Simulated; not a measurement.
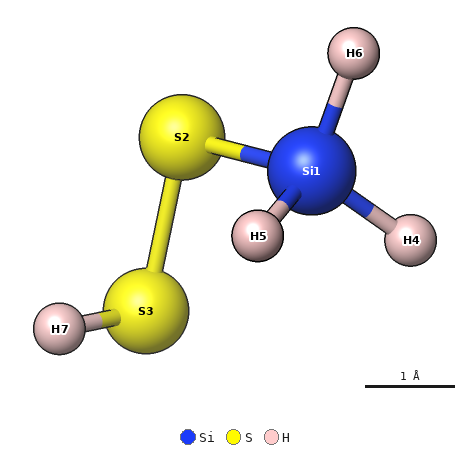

Fig. 1: The starting structure (ball-and-stick view, seen at a tilt; atoms are numbered from 1 in the order of the input). Bond lengths as drawn: H–S 1.35 Å, H–Si 1.48 to 1.49 Å, S–S 2.06 Å and S–Si 2.14 Å.

# Molecular dynamics of SiH₄S₂

- system: SiH₄S₂, SMILES [SiH3]SS
- method: RKS PBE-d3bj/def2-SVP

The geometry comes from this level: PBE0-D4/def2-TZVP. Figures and captions count atoms from 1; the log counts them from 0 in places.

### Input file
```yaml
crystal:
  periodic: [false, false, false]
  atoms:
    - {symbol: Si, position_ang: [-0.825430, 0.525771, -0.206038]}
    - {symbol: S, position_ang: [0.421317, -0.079082, 1.429285]}
    - {symbol: S, position_ang: [1.383851, -1.626938, 0.458894]}
    - {symbol: H, position_ang: [-1.677843, -0.604313, -0.646316]}
    - {symbol: H, position_ang: [0.013409, 0.993501, -1.337506]}
    - {symbol: H, position_ang: [-1.662819, 1.641728, 0.307609]}
    - {symbol: H, position_ang: [2.408816, -0.918668, -0.051529]}
basis:
  gaussian: {orbitals: def2-SVP}
hamiltonian: {xc: {name: PBE}, dispersion: d3bj}
md: {timestep: 1 fs, n_steps: 20, ensemble: nve, temperature: 300, initial_velocities: maxwell_boltzmann, seed: 272}
```

Hardware: 2 threads of Arm Neoverse V1, 23 GiB of memory available, shared host.

Launch command:
```bash
dft run in.yaml --threads 2 --pin off --events-out ev --progress --plain --max-ram 4352MiB
```

### What the program printed
```
Functional definition: PBE
  name "PBE"
  cite "Perdew, Burke & Ernzerhof, Phys. Rev. Lett. 77, 3865 (1996) doi:10.1103/PhysRevLett.77.3865"
  parent pbe
  parameter kappa = 0.804
  parameter beta = 0.06672455060314922
  exchange = pbe_x(kappa = kappa, mu = beta*pi^2/3)
  correlation = pbe_c(beta = beta)
838 factors; their error is unknown
mean field evaluation 1: about -29590.2486 eV, gradient 1.3e1 eV
mean field evaluation 2: about -29590.7668 eV, gradient 6.9e0 eV
mean field evaluation 4: about -29590.9519 eV, gradient 5.3e-1 eV
mean field evaluation 8: about -29590.8866 eV, gradient 1.0e-1 eV
mean field -29590.88666102 eV, -1087.4450273690 hartree, gradient 7.3e-5 eV, S^2 0.000000; 0 other end points of the search recorded, 0 dependent functions left out
the calculation of the forces begins
reference -29590.88669019 eV, -1087.4450284411 hartree; 25, 25 occupied and 49, 49 virtual orbitals, 838 factors
md step     0: t =     0.00 fs  T =   300.0 K  F+E_penalty+E_count = -29591.06794397 eV  E_kin = 0.193890 eV  conserved = -29590.87405397 eV  (23 SCF iters)
these checks for a lower state are left out or cut short: starts, cluster_reference, orbital_swaps, neighbouring_geometries, increment
838 factors; their error is unknown
mean field evaluation 16: about -29590.9375 eV, gradient 1.2e0 eV
mean field -29590.87383863 eV, -1087.4445561550 hartree, gradient 2.3e-5 eV, S^2 0.000000; 0 other end points of the search recorded, 0 dependent functions left out
[... from here on the field's lines of each further geometry are left out, up to the last ...]
md step     1: t =     1.00 fs  T =   280.5 K  F+E_penalty+E_count = -29591.05481284 eV  E_kin = 0.181296 eV  conserved = -29590.87351693 eV  (26 SCF iters)
md step     2: t =     2.00 fs  T =   252.8 K  F+E_penalty+E_count = -29591.03641171 eV  E_kin = 0.163366 eV  conserved = -29590.87304574 eV  (26 SCF iters)
md step     3: t =     3.00 fs  T =   226.7 K  F+E_penalty+E_count = -29591.01962305 eV  E_kin = 0.146517 eV  conserved = -29590.87310629 eV  (26 SCF iters)
md step     4: t =     4.00 fs  T =   202.0 K  F+E_penalty+E_count = -29591.00387831 eV  E_kin = 0.130537 eV  conserved = -29590.87334102 eV  (27 SCF iters)
md step     5: t =     5.00 fs  T =   174.2 K  F+E_penalty+E_count = -29590.98585394 eV  E_kin = 0.112593 eV  conserved = -29590.87326121 eV  (27 SCF iters)
md step     6: t =     6.00 fs  T =   144.8 K  F+E_penalty+E_count = -29590.96647033 eV  E_kin = 0.093568 eV  conserved = -29590.87290208 eV  (27 SCF iters)
md step     7: t =     7.00 fs  T =   121.0 K  F+E_penalty+E_count = -29590.95079407 eV  E_kin = 0.078177 eV  conserved = -29590.87261706 eV  (27 SCF iters)
md step     8: t =     8.00 fs  T =   108.9 K  F+E_penalty+E_count = -29590.94302427 eV  E_kin = 0.070377 eV  conserved = -29590.87264742 eV  (27 SCF iters)
md step     9: t =     9.00 fs  T =   108.1 K  F+E_penalty+E_count = -29590.94282373 eV  E_kin = 0.069875 eV  conserved = -29590.87294891 eV  (27 SCF iters)
md step    10: t =    10.00 fs  T =   112.3 K  F+E_penalty+E_count = -29590.94585478 eV  E_kin = 0.072580 eV  conserved = -29590.87327472 eV  (26 SCF iters)
md step    11: t =    11.00 fs  T =   114.6 K  F+E_penalty+E_count = -29590.94745898 eV  E_kin = 0.074087 eV  conserved = -29590.87337205 eV  (26 SCF iters)
md step    12: t =    12.00 fs  T =   113.4 K  F+E_penalty+E_count = -29590.94647114 eV  E_kin = 0.073308 eV  conserved = -29590.87316291 eV  (26 SCF iters)
md step    13: t =    13.00 fs  T =   114.0 K  F+E_penalty+E_count = -29590.94646157 eV  E_kin = 0.073695 eV  conserved = -29590.87276704 eV  (26 SCF iters)
md step    14: t =    14.00 fs  T =   125.8 K  F+E_penalty+E_count = -29590.95377325 eV  E_kin = 0.081298 eV  conserved = -29590.87247479 eV  (26 SCF iters)
md step    15: t =    15.00 fs  T =   154.9 K  F+E_penalty+E_count = -29590.97277675 eV  E_kin = 0.100110 eV  conserved = -29590.87266674 eV  (26 SCF iters)
md step    16: t =    16.00 fs  T =   196.2 K  F+E_penalty+E_count = -29591.00020860 eV  E_kin = 0.126811 eV  conserved = -29590.87339727 eV  (26 SCF iters)
md step    17: t =    17.00 fs  T =   233.1 K  F+E_penalty+E_count = -29591.02477922 eV  E_kin = 0.150677 eV  conserved = -29590.87410254 eV  (25 SCF iters)
md step    18: t =    18.00 fs  T =   249.7 K  F+E_penalty+E_count = -29591.03553256 eV  E_kin = 0.161353 eV  conserved = -29590.87417998 eV  (26 SCF iters)
md step    19: t =    19.00 fs  T =   243.2 K  F+E_penalty+E_count = -29591.03081650 eV  E_kin = 0.157196 eV  conserved = -29590.87362080 eV  (26 SCF iters)
the calculation of the forces begins
reference -29590.84041118 eV, -1087.4433277188 hartree; 25, 25 occupied and 49, 49 virtual orbitals, 838 factors
838 factors; their error is unknown
mean field -29590.84038194 eV, -1087.4433266443 hartree, gradient 2.6e-5 eV, S^2 0.000000; 1 other end points of the search recorded, 0 dependent functions left out
the calculation of the forces begins
reference -29590.84041118 eV, -1087.4433277188 hartree; 25, 25 occupied and 49, 49 virtual orbitals, 838 factors
md step    20: t =    20.00 fs  T =   225.8 K  F+E_penalty+E_count = -29591.01879975 eV  E_kin = 0.145928 eV  conserved = -29590.87287139 eV  (25 SCF iters)
```

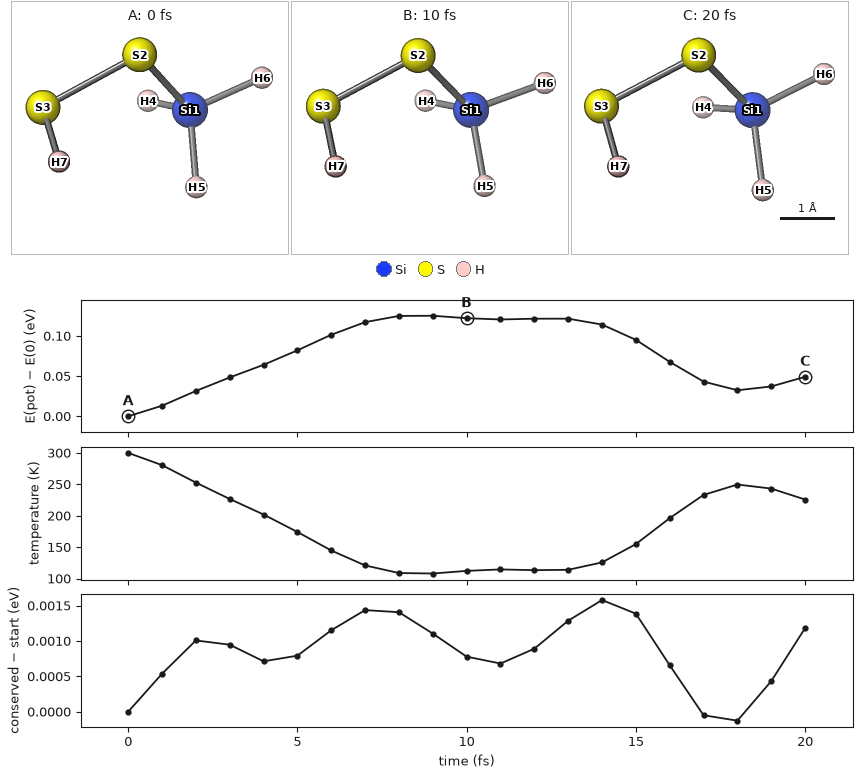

Fig. 2: Frames of the molecular dynamics (ball-and-stick, seen at a tilt) above the curves, on which the letters mark them. The trajectory kept here has 21 frames over 20 fs. The temperature starts at 300 K, ranges from 108 to 300 K and averages 171 K over the second half. The potential energy ends 0.049 eV above its first value. The conserved quantity stays within 0.0017 eV. After an unweighted best fit of the last frame on the first, the root-mean-square displacement is 0.10 Å.

```
Total energy: -29591.01882899 eV, -1087.4498844524 hartree
Atom 0 at    -0.865201     0.563893    -0.221393 Å, force     0.492443     0.194507    -0.402585 eV/Å
Atom 1 at     0.442576    -0.091908     1.428654 Å, force    -0.553577     0.742779     0.268762 eV/Å
Atom 2 at     1.399471    -1.649105     0.481101 Å, force     0.818046    -0.108422    -0.719382 eV/Å
Atom 3 at    -1.560603    -0.656327    -0.748739 Å, force    -0.104905     0.040445    -0.009117 eV/Å
Atom 4 at     0.029336     1.135015    -1.364988 Å, force    -0.527547    -0.197758     0.617294 eV/Å
Atom 5 at    -1.871593     1.604535     0.280338 Å, force     0.379191    -0.281165    -0.090848 eV/Å
Atom 6 at     2.419575    -0.920141    -0.152766 Å, force    -0.503651    -0.390386     0.335875 eV/Å
Dipole moment:     0.026191     0.136055    -0.234650 e Å
```

### Trajectory as extended XYZ (Å, eV, eV/Å), 14 of the 21 frames kept, from step=0 to step=20
```
7
Properties=species:S:1:pos:R:3:forces:R:3 step=0 time_fs=0.0 energy=-29591.06794 temperature=300.0
Si   -0.8254    0.5258   -0.2060   -0.0647   0.0210  -0.0616
S     0.4213   -0.0791    1.4293   -0.1140   0.4662   0.7179
S     1.3839   -1.6269    0.4589   -0.0318  -0.9154  -0.1325
H    -1.6778   -0.6043   -0.6463   -0.2156  -0.2430  -0.1229
H     0.0134    0.9935   -1.3375    0.1744   0.1224  -0.2799
H    -1.6628    1.6417    0.3076   -0.1942   0.2559   0.1036
H     2.4088   -0.9187   -0.0515    0.4458   0.2929  -0.2246
7
Properties=species:S:1:pos:R:3:forces:R:3 step=2 time_fs=2.0 energy=-29591.03641 temperature=252.8
Si   -0.8277    0.5275   -0.2040    0.0882   0.6194  -0.5522
S     0.4255   -0.0859    1.4243   -0.1940   0.7139   0.8427
S     1.3829   -1.6229    0.4643   -0.3182  -1.3851  -0.0689
H    -1.6748   -0.6053   -0.6367   -0.1976  -0.2984  -0.1859
H     0.0241    1.0491   -1.3591   -0.1981  -0.2016   0.2427
H    -1.7070    1.6599    0.2609    0.0429  -0.0318   0.1103
H     2.4009   -0.9476   -0.0622    0.7769   0.5838  -0.3887
7
Properties=species:S:1:pos:R:3:forces:R:3 step=3 time_fs=3.0 energy=-29591.01962 temperature=226.7
Si   -0.8288    0.5286   -0.2033    0.0419   0.8138  -0.7515
S     0.4275   -0.0891    1.4222   -0.2345   0.8221   0.8943
S     1.3823   -1.6215    0.4669   -0.1432  -1.3815  -0.1922
H    -1.6763   -0.6101   -0.6344   -0.1300  -0.2412  -0.1819
H     0.0274    1.0748   -1.3676   -0.3262  -0.3360   0.4296
H    -1.7291    1.6693    0.2392    0.1682  -0.1814   0.1122
H     2.4078   -0.9541   -0.0730    0.6237   0.5041  -0.3106
7
Properties=species:S:1:pos:R:3:forces:R:3 step=5 time_fs=5.0 energy=-29590.98585 temperature=174.2
Si   -0.8311    0.5317   -0.2026   -0.2131   0.8945  -0.9919
S     0.4312   -0.0946    1.4188   -0.3143   0.9976   0.9714
S     1.3811   -1.6199    0.4720    0.5826  -1.0850  -0.6339
H    -1.6820   -0.6257   -0.6349    0.0698  -0.0198  -0.1246
H     0.0240    1.1155   -1.3713   -0.4090  -0.4927   0.5759
H    -1.7674    1.6816    0.1990    0.3448  -0.3851   0.1480
H     2.4365   -0.9544   -0.1018   -0.0608   0.0904   0.0550
7
Properties=species:S:1:pos:R:3:forces:R:3 step=6 time_fs=6.0 energy=-29590.96647 temperature=144.8
Si   -0.8323    0.5337   -0.2027   -0.3692   0.7934  -1.0152
S     0.4330   -0.0969    1.4176   -0.3523   1.0657   0.9950
S     1.3807   -1.6197    0.4743    0.9255  -0.9296  -0.8446
H    -1.6844   -0.6343   -0.6372    0.1688   0.1001  -0.0877
H     0.0165    1.1291   -1.3649   -0.3623  -0.5057   0.5312
H    -1.7820    1.6827    0.1810    0.3761  -0.4173   0.1853
H     2.4517   -0.9521   -0.1164   -0.3865  -0.1066   0.2360
7
Properties=species:S:1:pos:R:3:forces:R:3 step=8 time_fs=8.0 energy=-29590.94302 temperature=108.9
Si   -0.8351    0.5385   -0.2040   -0.6403   0.3780  -0.8320
S     0.4362   -0.1005    1.4159   -0.4231   1.1719   1.0099
S     1.3807   -1.6199    0.4781    1.2879  -0.7893  -1.0878
H    -1.6835   -0.6478   -0.6438    0.2967   0.2638  -0.0330
H    -0.0079    1.1421   -1.3383   -0.1034  -0.3912   0.2144
H    -1.8004    1.6729    0.1506    0.3082  -0.3294   0.2916
H     2.4688   -0.9520   -0.1376   -0.7260  -0.3037   0.4370
7
Properties=species:S:1:pos:R:3:forces:R:3 step=9 time_fs=9.0 energy=-29590.94282 temperature=108.1
Si   -0.8368    0.5411   -0.2051   -0.7302   0.0990  -0.6296
S     0.4376   -0.1018    1.4156   -0.4556   1.2131   1.0012
S     1.3813   -1.6204    0.4795    1.2824  -0.8212  -1.1024
H    -1.6791   -0.6510   -0.6477    0.3112   0.2859  -0.0237
H    -0.0224    1.1425   -1.3209    0.0933  -0.2692  -0.0385
H    -1.8050    1.6630    0.1393    0.2146  -0.2180   0.3541
H     2.4675   -0.9560   -0.1422   -0.7157  -0.2897   0.4389
7
Properties=species:S:1:pos:R:3:forces:R:3 step=11 time_fs=11.0 energy=-29590.94746 temperature=114.6
Si   -0.8410    0.5464   -0.2079   -0.7482  -0.4415  -0.1319
S     0.4399   -0.1033    1.4158   -0.5113   1.2685   0.9512
S     1.3837   -1.6221    0.4813    0.9036  -1.0790  -0.9085
H    -1.6615   -0.6495   -0.6562    0.2361   0.1960  -0.0481
H    -0.0465    1.1372   -1.2900    0.4991   0.0247  -0.5717
H    -1.8090    1.6383    0.1276   -0.0359   0.0749   0.4704
H     2.4456   -0.9715   -0.1395   -0.3433  -0.0437   0.2385
7
Properties=species:S:1:pos:R:3:forces:R:3 step=12 time_fs=12.0 energy=-29590.94647 temperature=113.4
Si   -0.8435    0.5488   -0.2094   -0.6417  -0.6031   0.0605
S     0.4409   -0.1035    1.4163   -0.5326   1.2773   0.9096
S     1.3853   -1.6235    0.4818    0.5622  -1.2789  -0.7131
H    -1.6490   -0.6457   -0.6610    0.1550   0.0937  -0.0794
H    -0.0524    1.1341   -1.2815    0.6219   0.1341  -0.7364
H    -1.8110    1.6263    0.1282   -0.1508   0.2100   0.5082
H     2.4285   -0.9806   -0.1341   -0.0141   0.1669   0.0506
7
Properties=species:S:1:pos:R:3:forces:R:3 step=14 time_fs=14.0 energy=-29590.95377 temperature=125.8
Si   -0.8491    0.5531   -0.2123   -0.2019  -0.5257   0.1283
S     0.4423   -0.1026    1.4181   -0.5601   1.2415   0.7945
S     1.3889   -1.6274    0.4822   -0.1230  -1.6162  -0.2937
H    -1.6205   -0.6364   -0.6734   -0.0426  -0.1549  -0.1578
H    -0.0460    1.1324   -1.2860    0.5367   0.1533  -0.6400
H    -1.8199    1.6091    0.1441   -0.2397   0.3291   0.5001
H     2.3974   -0.9919   -0.1238    0.6307   0.5729  -0.3314
7
Properties=species:S:1:pos:R:3:forces:R:3 step=15 time_fs=15.0 energy=-29590.97278 temperature=154.9
Si   -0.8520    0.5550   -0.2137    0.0591  -0.3189   0.0227
S     0.4428   -0.1017    1.4194   -0.5676   1.1942   0.7225
S     1.3907   -1.6300    0.4822   -0.2663  -1.6213  -0.1906
H    -1.6064   -0.6334   -0.6817   -0.1289  -0.2555  -0.1885
H    -0.0347    1.1338   -1.2980    0.3462   0.0753  -0.4052
H    -1.8277    1.6051    0.1593   -0.1901   0.2877   0.4448
H     2.3895   -0.9902   -0.1226    0.7476   0.6385  -0.4058
7
Properties=species:S:1:pos:R:3:forces:R:3 step=17 time_fs=17.0 energy=-29591.02478 temperature=233.1
Si   -0.8577    0.5584   -0.2165    0.4333   0.1235  -0.2506
S     0.4432   -0.0987    1.4226   -0.5727   1.0462   0.5557
S     1.3941   -1.6367    0.4821    0.0440  -1.1606  -0.3306
H    -1.5825   -0.6353   -0.7037   -0.2094  -0.2982  -0.1880
H    -0.0043    1.1379   -1.3309   -0.1173  -0.1142   0.1561
H    -1.8478    1.6045    0.2018    0.0450   0.0578   0.2496
H     2.3943   -0.9692   -0.1313    0.3771   0.3456  -0.1922
7
Properties=species:S:1:pos:R:3:forces:R:3 step=18 time_fs=18.0 energy=-29591.03553 temperature=249.7
Si   -0.8604    0.5601   -0.2180    0.5085   0.2446  -0.3492
S     0.4432   -0.0967    1.4245   -0.5700   0.9515   0.4633
S     1.3957   -1.6406    0.4820    0.3515  -0.7899  -0.4905
H    -1.5735   -0.6405   -0.7175   -0.1962  -0.2255  -0.1481
H     0.0103    1.1387   -1.3464   -0.3107  -0.1779   0.3825
H    -1.8578    1.6057    0.2271    0.1809  -0.0790   0.1308
H     2.4034   -0.9527   -0.1391    0.0360   0.0761   0.0111
7
Properties=species:S:1:pos:R:3:forces:R:3 step=20 time_fs=20.0 energy=-29591.01880 temperature=225.8
Si   -0.8652    0.5639   -0.2214    0.4924   0.1945  -0.4026
S     0.4426   -0.0919    1.4287   -0.5536   0.7428   0.2688
S     1.3995   -1.6491    0.4811    0.8180  -0.1084  -0.7194
H    -1.5606   -0.6563   -0.7487   -0.1049   0.0404  -0.0091
H     0.0293    1.1350   -1.3650   -0.5275  -0.1978   0.6173
H    -1.8716    1.6045    0.2803    0.3792  -0.2812  -0.0908
H     2.4196   -0.9201   -0.1528   -0.5037  -0.3904   0.3359
```

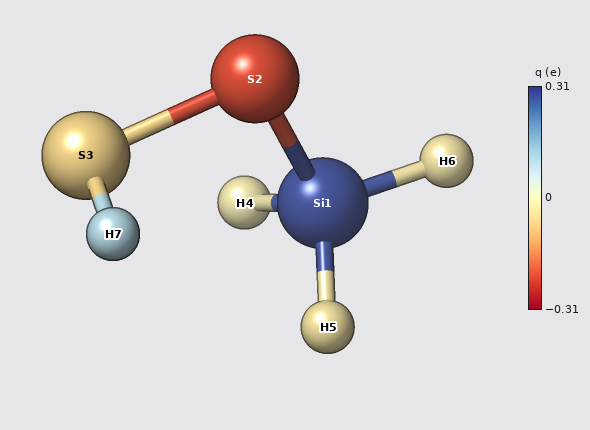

Fig. 3: Mulliken charges, as the colour of each atom (ball-and-stick view, seen at a tilt; atoms are numbered from 1 in the order of the input). By element: Si +0.29, S −0.22 to −0.07 and H −0.04 to +0.10 e.

### Key numbers

| quantity | value |
| --- | --- |
| outcome | finished |
| mean temperature over the second half | 171 K |
| trajectory | 20 steps, 20 fs |
| ensemble | nve |
| temperature in the input | 300 K |
| time step | 1 fs |
| potential energy (last step) | −29591.0188 eV |
| mean-field energy (last step) | −29590.8404 eV |
| dispersion energy (last step) | −0.1784 eV |
| SCF solution under orbital rotations (last step) | stable |
| largest force (length of the vector) (last step) | 1.095 eV/Å |
| dipole moment (last step) | 1.31 D |
| wall time | 23 s (CPU time 43 s) |
| peak memory | 0.13 GiB |

So short a trajectory is not equilibrated.
